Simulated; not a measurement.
# Single-point calculation, with input and output: CH3FMgSi

CH3FMgSi, computed with RKS wB97M-V/def2-TZVPP.

The geometry comes from this level: PBE0-D4/def2-TZVP.

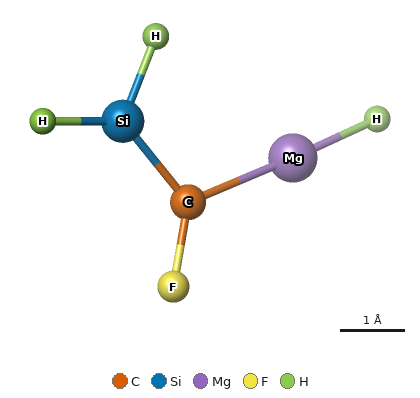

The structure as given in the input (ball-and-stick view, seen at a tilt). Sticks mark near contacts. Bond lengths as drawn: C–F 1.36 Å, C–Mg 2.09 Å, C–Si 1.73 Å, H–Mg 1.70 Å and H–Si 1.48 to 1.49 Å.

### Input
```yaml
crystal:
  periodic: [false, false, false]
  atoms:
    - {symbol: C, position_ang: [0.018614, -0.717929, -0.035308]}
    - {symbol: Si, position_ang: [1.061158, 0.465523, 0.672589]}
    - {symbol: Mg, position_ang: [-1.642190, 0.110822, -0.988373]}
    - {symbol: F, position_ang: [0.245154, -2.057898, 0.016677]}
    - {symbol: H, position_ang: [0.542283, 1.836482, 0.446077]}
    - {symbol: H, position_ang: [-2.978883, 0.829561, -1.752886]}
    - {symbol: H, position_ang: [2.330496, 0.362906, 1.436541]}
basis:
  gaussian: {orbitals: def2-TZVPP}
hamiltonian: {xc: {name: wB97M-V}}
```

Machine: 2 threads of Arm Neoverse V1, 95 GiB of memory available, shared host.

Launched with:
```bash
dft run in.yaml --threads 2 --pin off --events-out ev --progress --plain --max-ram 4352MiB
```

### What the program printed
```
Functional definition: wB97M-V
  name "wB97M-V"
  cite "Mardirossian & Head-Gordon, J. Chem. Phys. 144, 214110 (2016) doi:10.1063/1.4952647"
  cite "Becke, J. Chem. Phys. 107, 8554 (1997) doi:10.1063/1.475007"
  cite "Vydrov & Van Voorhis, J. Chem. Phys. 133, 244103 (2010) doi:10.1063/1.3521275"
  # Of w^i u^j: cxij and so on, Table III.
  parameter omega = 0.3/bohr
  parameter cx = 0.15
  parameter cx01 = 1.007
  parameter cx10 = 0.259
  parameter css00 = 0.443
  parameter css04 = -1.437
  parameter css10 = -4.535
  parameter css20 = -3.390
  parameter css43 = 4.278
  parameter cos00 = 1.000
  parameter cos10 = 1.358
  parameter cos20 = 2.924
  parameter cos21 = -8.812
  parameter cos60 = -1.390
  parameter cos61 = 9.142
  parameter b = 6.0
  parameter c = 0.01
  gx(w, u) = 1 - cx + cx01*u + cx10*w
  gss(w, u) = css00 + css04*u^4 + css10*w + css20*w^2 + css43*w^4*u^3
  gos(w, u) = cos00 + cos10*w + (cos20 + cos21*u)*w^2 + (cos60 + cos61*u)*w^6
  exchange = spin_sum(e_x_unif_sr(omega)*gx(b97_w, b97_u_x)) + cx*exact_x_sr(omega) + exact_x_lr(omega)
  correlation = spin_sum(e_c_pw_mod_same_spin*gss(b97_w, b97_u_same))
      + integral(e_c_pw_mod_opposite_spin*gos(b97_w_opposite, b97_u_opposite)) + vv10(b, c)
1092 factors; their error is unknown
256 factors; integrals over basis functions are off by at most 2.8e-5 eV
mean field evaluation 1: about -17118.3745 eV, gradient 3.6e1 eV
mean field evaluation 2: about -17117.5692 eV, gradient 4.2e1 eV
mean field evaluation 4: about -17121.6368 eV, gradient 1.1e0 eV
mean field evaluation 8: about -17121.6500 eV, gradient 3.9e-2 eV
mean field evaluation 16: about -17121.6692 eV, gradient 9.5e-5 eV
mean field -17121.66921677 eV, -629.2097382322 hartree, gradient 5.1e-5 eV, S^2 0.000000; 0 other end points of the search recorded, 0 dependent functions left out
reference -17121.66927880 eV, -629.2097405117 hartree; 22, 22 occupied and 156, 156 virtual orbitals, 1092 factors
Total energy: -17121.66927880 eV, -629.2097405117 hartree
```

### Key numbers

| quantity | value |
| --- | --- |
| outcome | converged |
| total energy | −17121.6693 eV |
| SCF solution under orbital rotations | stable |
| wall time | 11 s (CPU time 21 s) |
| peak memory | 0.38 GiB |
